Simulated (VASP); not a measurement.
# Majority and minority states of Fe₃Ge

Fe₃Ge in the hexagonal space group P6₃/mmc; a = 5.124 Å and c = 4.198 Å. Calculated in VASP with the SCAN functional (8 × 8 × 8 k-points). Moments: Fe 2.5 μB, all in one direction. Other orders can lie lower. The curves are smoothed (Gaussian, σ = 0.1 eV). Projections count the spheres around the atoms.

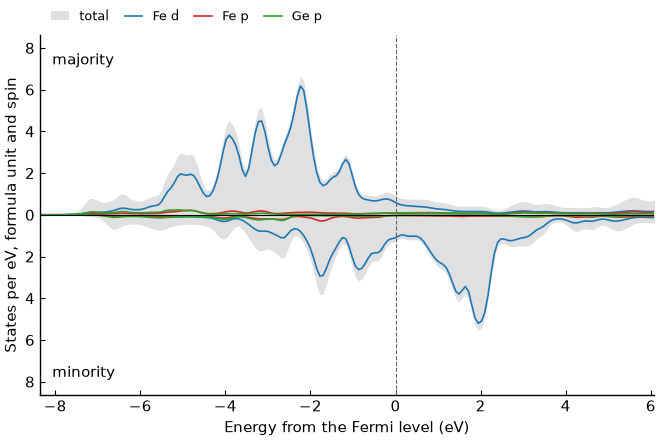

Filled majority states outnumber filled minority ones by 7.40 per formula unit: that is the net spin moment in μB. At the Fermi level the two spins have 1.1 (majority) and 1.6 (minority) states per eV and formula unit. Averaged over filled and empty states, the Fe d states of the two spins are centred at −2.5 and 0.4 eV, an exchange splitting of 2.9 eV. SCAN tends to exaggerate moments in metals, and gives one to some in which none is measured.

Run time: 7.4 min on 4 MPI ranks of Intel Xeon Platinum 8259CL at 2.50GHz (Skylake/Cascade Lake), shared host (VASP, SCF and DOS, SCAN, spin-polarised, Fe3Ge, 8 atoms, k-mesh 8×8×8, cutoff 410 eV).
